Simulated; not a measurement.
# In2Si2O7 (C2/m): the host for defect calculations

Aim: the runs on the perfect crystal In2Si2O7 (C2/m) that a defect calculation needs first.

Main program and level: unnamed code; plane-wave PAW DFT, PBEsol; relaxation of the host's cell and atoms, in the first sound run; inputs show where later runs differ.

## Step 1: Starting point

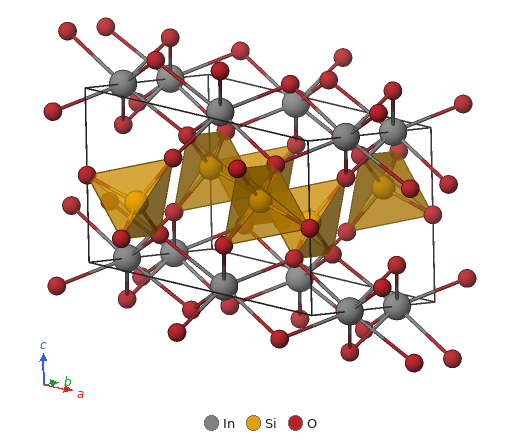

The starting structure, seen slightly off an axis (indium grey, silicon orange, oxygen red). This picture shows the conventional cell, with its axes. Some periodic images of atoms are drawn too.

## Step 2: Host cell relaxation

Lattice and positions are set free, within the symmetry that the program keeps.

File cell/input.yaml:

```yaml
crystal:
  lattice:
    - [3.3269191, -4.3199999, 0.0]
    - [3.3269191, 4.3199999, 0.0]
    - [-1.0479061, 0.0, 4.5995429]
  atoms:
    - { symbol: In, position: [0.30777324, 0.69222676, 0.0] }
    - { symbol: In, position: [0.69222676, 0.30777324, 0.0] }
    - { symbol: Si, position: [0.21996982, 0.21996982, 0.41037755] }
    - { symbol: Si, position: [0.78003018, 0.78003018, 0.58962245] }
    - { symbol: O, position: [0.92112895, 0.60978779, 0.78132428] }
    - { symbol: O, position: [0.39021221, 0.07887105, 0.21867572] }
    - { symbol: O, position: [0.07887105, 0.39021221, 0.21867572] }
    - { symbol: O, position: [0.60978779, 0.92112895, 0.78132428] }
    - { symbol: O, position: [0.0, 0.0, 0.5] }
    - { symbol: O, position: [0.6102544, 0.6102544, 0.28308242] }
    - { symbol: O, position: [0.3897456, 0.3897456, 0.71691758] }
basis:
  ecutwfc: 420
  xc_grid: 2
hamiltonian:
  xc: pbesol
kpoints:
  mp_grid: { grid: [6, 6, 6] }
scf:
  occupations: { method: fixed }
  max_iter: 100
relax:
  f_tol: 0.005
  max_steps: 60
  cell: {}
output:
  forces: true
  stress: true
checkpoint:
  write: "../cell.run"
  compress: false
  write_wavefunctions: false
  write_every: 100000
```

Launch:

```sh
$ dft run input.yaml --threads 8 --pin off --max-ram 13189MiB --backend cpu --events-out ev --progress --plain --runs-dir out
```

Numbers of over 12 decimals in the logs are rounded to 6 here.

Log:

```text
[... repeated set-up lines and file paths are left out, and long positions are rounded to six places ...]
Engine: dft, aarch64-unknown-linux-gnu
Pseudopotentials: kind: paw
Pseudopotential: In, paw, valence charge 13, recommended cutoff 420 eV (normal), In.paw
Pseudopotential: Si, paw, valence charge 4, recommended cutoff 420 eV (normal), Si.paw
Pseudopotential: O, paw, valence charge 6, recommended cutoff 420 eV (normal), O.paw
Functional definition: PBEsol
  exchange = pbesol_x
  correlation = pbesol_c
Crystal: 11 atoms, lattice volume = 132.212 Å³
Basis set: ecut = 420 eV, 2575 PW (Γ), exchange–correlation on 80×80×64 points (8 copies of the dense FFT grid, shifted against one another)
Bands: 49, of which v1, the nominal top of the filled ones, is band 38 counted from 1 (37 counted from 0)
Symmetry: 4 space group operations
Space group: C2/m (ITA 12), of the structure as read, at distance tolerance 5.1e-5 Å
k-points: 68 of 216
Non-local potential: In, projectors of the file, l = 0: 2, l = 1: 2, l = 2: 2, l = 3: 2
Non-local potential: Si, projectors of the file, l = 0: 2, l = 1: 2, l = 2: 2
Non-local potential: O, projectors of the file, l = 0: 2, l = 1: 2, l = 2: 1
PAW form: soft (Blöchl's): semilocal exchange-correlation on the pseudo side does not see the compensation charge
PAW frozen core: In, regenerated for the run's functional, and the local potential with it (the file was generated under x = pbe(κ = 0.804, μ = 0.219515), c = pbe(β = 0.066725))
PAW frozen core: Si, regenerated for the run's functional, and the local potential with it (the file was generated under x = pbe(κ = 0.804, μ = 0.219515), c = pbe(β = 0.066725))
PAW frozen core: O, regenerated for the run's functional, and the local potential with it (the file was generated under x = pbe(κ = 0.804, μ = 0.219515), c = pbe(β = 0.066725))
PAW one-centre angular grid: In, 590 points (default); XC on 64 Gauss nodes
PAW one-centre angular grid: Si, 110 points (default); XC on 64 Gauss nodes
PAW one-centre angular grid: O, 110 points (default); XC on 64 Gauss nodes
Initial density: superposition of atomic densities (neutral atoms: chi_scale 0, normalization atom), corrected by the library's trained network
Initial wavefunctions: pseudopotential atomic-orbital guess
Functional: x = pbesol(κ = 0.804, μ = 0.123457), c = pbesol(β = 0.046)
SCF iter   1: F=—  HF=-16227.303313 eV  |F-HF|=—  |Δ(HF+E_count)|=         —  Δρ=1.41e-2  dr2=2.03e-1  ethr=1.77e-3  ⟨swp⟩=4.7  Hψ=12624  notcnv=0  defer=610
preconditioner: auto → Resta (q_TF=auto, 2.488 Å⁻¹)  ε∞=3.9  [insulator: Δε(μ)=2.760 eV  Ē_g=16.636 eV  n_scr=32 (ndim 8)  ℏωp=28.2 eV  f_vac=0.055  ε∞_Penn≈3.9]
SCF iter   2: F=—  HF=-16227.244041 eV  |F-HF|=—  |Δ(HF+E_count)|=   5.93e-2  Δρ=2.14e-3  dr2=3.51e-3  ethr=2.67e-4  ⟨swp⟩=2.0  Hψ=5184  notcnv=0  defer=612
SCF iter   3: F=—  HF=-16227.243587 eV  |F-HF|=—  |Δ(HF+E_count)|=   4.54e-4  Δρ=9.75e-4  dr2=9.73e-4  ethr=4.62e-6  ⟨swp⟩=2.0  Hψ=5228  notcnv=0  defer=476
automatic band count: iteration 3 solves 47 bands in place of 49: the levels show a gap, and the empty bands left out lie too high to hold charge; the band table lists the bands solved (type scf.n_extra_bands for more)
SCF iter   4: F=—  HF=-16227.243662 eV  |F-HF|=—  |Δ(HF+E_count)|=   7.55e-5  Δρ=3.02e-4  dr2=1.01e-4  ethr=1.28e-6  ⟨swp⟩=2.1  Hψ=5527  notcnv=0  defer=476
SCF iter   5: F=—  HF=-16227.243686 eV  |F-HF|=—  |Δ(HF+E_count)|=   2.38e-5  Δρ=1.31e-4  dr2=1.80e-5  ethr=1.32e-7  ⟨swp⟩=2.0  Hψ=5551  notcnv=0  defer=391
SCF iter   6: F=—  HF=-16227.243572 eV  |F-HF|=—  |Δ(HF+E_count)|=   1.14e-4  Δρ=3.67e-5  dr2=1.67e-6  ethr=2.37e-8  ⟨swp⟩=2.0  Hψ=4998  notcnv=0  defer=285
SCF iter   7: F=—  HF=-16227.243575 eV  |F-HF|=—  |Δ(HF+E_count)|=   2.33e-6  Δρ=2.61e-5  dr2=6.99e-7  ethr=2.20e-9  ⟨swp⟩=2.0  Hψ=5568  notcnv=0  defer=289
SCF iter   8: F=-16227.243575 eV  HF=-16227.243575 eV  |F-HF|=3.60e-8  |Δ(HF+E_count)|=   3.30e-8  Δρ=4.76e-6  dr2=3.07e-8  ethr=1.32e-10  ⟨swp⟩=3.0  Hψ=13063  notcnv=0
SCF 1 converged in 8 iterations: F = -16227.243575 eV  dr2 = 3.07e-8
  greatest PAW one-centre occupation: 0.991 electrons in one spin orbital (limit 2), on the In atom at site 1 (counted from 0), in its partial waves of l = 2
relax step   1: F+E_penalty+E_count = -16227.24357454 eV  Δ(F+E_penalty+E_count) = +0.000e0 eV  max|allowed force component| = 2.830e-1 eV/Å  Δτ_max = 0.0000 Å  P = +0.830 GPa  Ω = 132.212 Å³  (8 SCF iters, dr2 threshold 1.00e-7 eV, accepted)
[... the SCF cycles and remarks between the steps are left out from here to the last step ...]
relax step   2: F+E_penalty+E_count = -16227.25326514 eV  Δ(F+E_penalty+E_count) = -9.691e-3 eV  max|allowed force component| = 1.395e-1 eV/Å  Δτ_max = 0.0095 Å  P = +0.854 GPa  Ω = 131.889 Å³  energy of the carried Pulay correction = +1.456e-3 eV  (5 SCF iters, dr2 threshold 1.10e-6 eV, accepted)
relax step   3: F+E_penalty+E_count = -16227.25490260 eV  Δ(F+E_penalty+E_count) = -1.637e-3 eV  max|allowed force component| = 3.488e-2 eV/Å  Δτ_max = 0.0064 Å  P = -0.063 GPa  Ω = 132.291 Å³  energy of the carried Pulay correction = -3.584e-4 eV  (5 SCF iters, dr2 threshold 1.10e-6 eV, accepted)
relax step   4: F+E_penalty+E_count = -16227.25526459 eV  Δ(F+E_penalty+E_count) = -3.620e-4 eV  max|allowed force component| = 1.918e-2 eV/Å  Δτ_max = 0.0009 Å  P = -0.014 GPa  Ω = 132.240 Å³  energy of the carried Pulay correction = -1.244e-4 eV  (4 SCF iters, dr2 threshold 8.04e-8 eV, accepted)
relax step   5: F+E_penalty+E_count = -16227.25538407 eV  Δ(F+E_penalty+E_count) = -1.195e-4 eV  max|allowed force component| = 5.588e-3 eV/Å  Δτ_max = 0.0012 Å  P = -0.000 GPa  Ω = 132.223 Å³  energy of the carried Pulay correction = -5.074e-5 eV  (5 SCF iters, dr2 threshold 2.30e-8 eV, accepted)
relax step   6: F+E_penalty+E_count = -16227.25538495 eV  Δ(F+E_penalty+E_count) = -8.828e-7 eV  max|allowed force component| = 4.944e-4 eV/Å  Δτ_max = 0.0002 Å  P = -0.000 GPa  Ω = 132.223 Å³  energy of the carried Pulay correction = -5.193e-5 eV  (4 SCF iters, dr2 threshold 1.95e-9 eV, accepted)
Initial wavefunctions: pseudopotential atomic-orbital guess (no wavefunctions were taken with the density)
iter 1 solved again at ethr=2.58e-7 eV; its pass at ethr=3.10e-3 eV (dr2=1.96e-4 eV) is discarded
SCF iter   1: F=—  HF=-16227.255587 eV  |F-HF|=—  |Δ(HF+E_count)|=         —  Δρ=5.75e-5  dr2=1.99e-7  ethr=2.58e-7  ⟨swp⟩=3.0  Hψ=21386  notcnv=0  defer=612
SCF iter   2: F=—  HF=-16227.255497 eV  |F-HF|=—  |Δ(HF+E_count)|=   8.95e-5  Δρ=2.93e-5  dr2=5.38e-8  ethr=2.62e-10  ⟨swp⟩=2.4  Hψ=5646  notcnv=0  defer=608
SCF iter   3: F=—  HF=-16227.255506 eV  |F-HF|=—  |Δ(HF+E_count)|=   8.44e-6  Δρ=3.62e-6  dr2=1.02e-8  ethr=7.08e-11  ⟨swp⟩=2.0  Hψ=5573  notcnv=0  defer=608
SCF iter   4: F=—  HF=-16227.255506 eV  |F-HF|=—  |Δ(HF+E_count)|=   1.01e-8  Δρ=6.13e-7  dr2=2.71e-10  ethr=1.34e-11  ⟨swp⟩=2.0  Hψ=5569  notcnv=0  defer=608
SCF iter   5: F=-16227.255506 eV  HF=-16227.255506 eV  |F-HF|=2.36e-11  |Δ(HF+E_count)|=  2.89e-10  Δρ=1.50e-7  dr2=1.74e-11  ethr=1.00e-12  ⟨swp⟩=4.0  Hψ=11349  notcnv=0
SCF 7 converged in 5 iterations: F = -16227.255506 eV  dr2 = 1.74e-11
relax step   7: F+E_penalty+E_count = -16227.25550568 eV  Δ(F+E_penalty+E_count) = -1.207e-4 eV  max|allowed force component| = 5.565e-4 eV/Å  Δτ_max = 0.0000 Å  P = +0.003 GPa  Ω = 132.223 Å³  stress off target by 2.32e-2 GPa  SCF on the basis re-selected at this cell (its energy is not comparable with the rows above)  (5 SCF iters)
basis re-selected at this cell: Δ(F+E_penalty+E_count) = -1.207e-4 eV, ΔP = +0.003 GPa vs the last step (what re-selecting the basis moved, of the pressure what is left beyond the Pulay correction that the steps carried, after the strain that the cell walked [...]
SCF converged after 5 iterations
Free energy (F): -16227.255506 eV
Harris-Foulkes:  -16227.255506 eV  (|F-HF|=2.36e-11)
Internal energy: -16227.255506 eV  (E = F + TS)
E sigma→0 (E₀):  -16227.255506 eV
Fermi energy:    6.262881 eV
--- Per-component energies (eV) ---
  E_band       = -125.461654
  E_kinetic    = 1818.165120
  E_local      = -5098.987296  (includes V_loc(G=0)·N_el)
  E_nonlocal   = 1133.342301
  E_hartree    = 1927.835719
  E_xc         = -1045.102541
  E_vxc        = -947.389084  (∫ρ·V_xc dr)
  E_paw        = -10250.577479  (= ΣΔE_a)
  E_vpaw       = -886.281631  (= ΣTr[D̂ρ^β])
  E_aug_tail   = 0.017528  (compensation charges beyond the density's cutoff)
  E_ewald      = -4712.730799
  E_core_change = 0.781942  (= ΣΔE_core)
  E_smearing   = -0.000000  (= −TS)
  E_closure    = -0.000000  (closes the sum)
  Σ components = -16227.255506   (vs F -16227.255506, Δ=0.00e0)
--- Forces (eV/Å), atoms counted from 1 ---
  atom   1  In     0.00000000     0.00027867     0.00000000
  atom   2  In     0.00000000    -0.00027867     0.00000000
  atom   3  Si    -0.00008819     0.00000000     0.00052098
  atom   4  Si     0.00008819     0.00000000    -0.00052098
  atom   5  O     -0.00005669    -0.00016234     0.00004456
  atom   6  O      0.00005669    -0.00016234    -0.00004456
  atom   7  O      0.00005669     0.00016234    -0.00004456
  atom   8  O     -0.00005669     0.00016234     0.00004456
  atom   9  O      0.00000000     0.00000000     0.00000000
  atom  10  O      0.00011180     0.00000000     0.00055652
  atom  11  O     -0.00011180     0.00000000    -0.00055652
  max |Σ_I F_I| component: 8.67e-19 eV/Å
--- Stress (GPa, compression-positive) ---
       -0.022904       0.000000      -0.001531
        0.000000       0.008036       0.000000
       -0.001534       0.000000       0.023158
  P = ⅓ Tr σ = 0.0028 GPa (0.028 kbar)
--- Relaxed structure (6 steps of the walk, 6 accepted, 1 SCFs on fresh bases) ---
  F+E_penalty+E_count = -16227.25550568 eV   max|allowed force component| = 5.565e-4 eV/Å   (the final SCF, on the basis selected at the relaxed cell)
  cell:  # Å, volume = 132.2235 Å³
    - [3.316554, -4.324617, 0.00301523]
    - [3.316554, 4.324617, 0.00301523]
    - [-1.040473, -1.9770260984123365e-18, 4.608447]
  atoms:
    - { symbol: In, position: [0.307587, 0.692413, 0.0] }
    - { symbol: In, position: [0.692413, 0.307587, 0.0] }
    - { symbol: Si, position: [0.221674, 0.221674, 0.409756] }
    - { symbol: Si, position: [0.778326, 0.778326, 0.590244] }
    - { symbol: O, position: [0.921101, 0.607529, 0.781393] }
    - { symbol: O, position: [0.392471, 0.078899, 0.218607] }
    - { symbol: O, position: [0.078899, 0.392471, 0.218607] }
    - { symbol: O, position: [0.607529, 0.921101, 0.781393] }
    - { symbol: O, position: [0.0, 0.0, 0.5] }
    - { symbol: O, position: [0.607871, 0.607871, 0.282492] }
    - { symbol: O, position: [0.392129, 0.392129, 0.717508] }
```

It took 30 s on 8 threads of Arm Neoverse N1, shared host; peak memory 0.88 GiB; 3.9 min of CPU time.

Step by step:

```csv
step,energy less that of the first step (eV),largest force component (eV/Å),pressure (GPa),volume (Å³)
1,0.0000,0.2830,0.83,132.21
2,-0.0097,0.1395,0.85,131.89
3,-0.0113,0.0349,-0.06,132.29
4,-0.0117,0.0192,-0.01,132.24
5,-0.0118,0.0056,0.00,132.22
6,-0.0118,0.0005,0.00,132.22
7*,-0.0119,0.0006,0.00,132.22
```

Relaxation steps marked * repeat the geometry before them on a plane-wave basis chosen anew for their cell, so energy and pressure can jump there.

The run keeps the 4 symmetry operations that it works with, so distortions that break them were not tested.

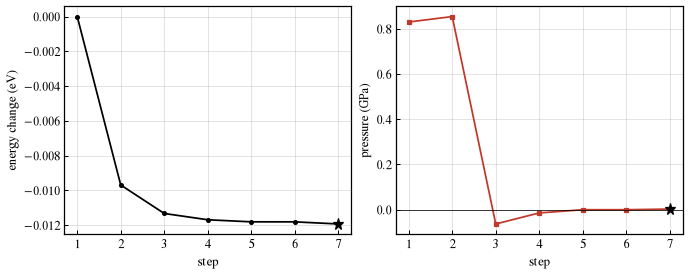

Energy and pressure along the relaxation. Stars mark steps on a basis chosen anew.

| cell as run | before | after | change |
| --- | --- | --- | --- |
| a (Å) | 5.453 | 5.450 | -0.0 % |
| b (Å) | 5.453 | 5.450 | -0.0 % |
| c (Å) | 4.717 | 4.724 | +0.1 % |
| α (°) | 97.79 | 97.67 | -0.1 % |
| β (°) | 97.79 | 97.67 | -0.1 % |
| γ (°) | 104.80 | 105.03 | +0.2 % |
| volume (Å³/atom) | 12.02 | 12.02 | +0.0 % |

The atoms that moved most (Å, as changes of fractional coordinates times the final cell):

```csv
atom,dx,dy,dz,length
O11,0.015,0.000,0.003,0.015
O10,-0.015,0.000,-0.003,0.015
O7,0.008,0.010,0.000,0.012
O6,0.008,-0.010,0.000,0.012
O8,-0.008,0.010,0.000,0.012
O5,-0.008,-0.010,0.000,0.012
Si4,-0.012,0.000,0.003,0.012
Si3,0.012,0.000,-0.003,0.012
```

This step gave:

| Property | Result |
| --- | --- |
| pressure | 0.002763 GPa |

The relaxation ends with a largest force component of 5.6e-4 eV/Å and a pressure of 0.00 GPa.

(Continued in part 2 of 3.)

[Logs are printed without paths, hosts, clocks, repeated set-up lines and the standing remarks that a program may print on its own settings, such as how far it seeks lower states.]

[Hosts, paths, dates, database ids (printed as entryN), source tags and the programs' standing remarks are cut or masked in the printed files.]

[Runs of the host that timed out are not shown.]

[For some hosts the program warned that the k-mesh of the response run may be too coarse for force constants and the static dielectric constant; such warnings are not always shown.]
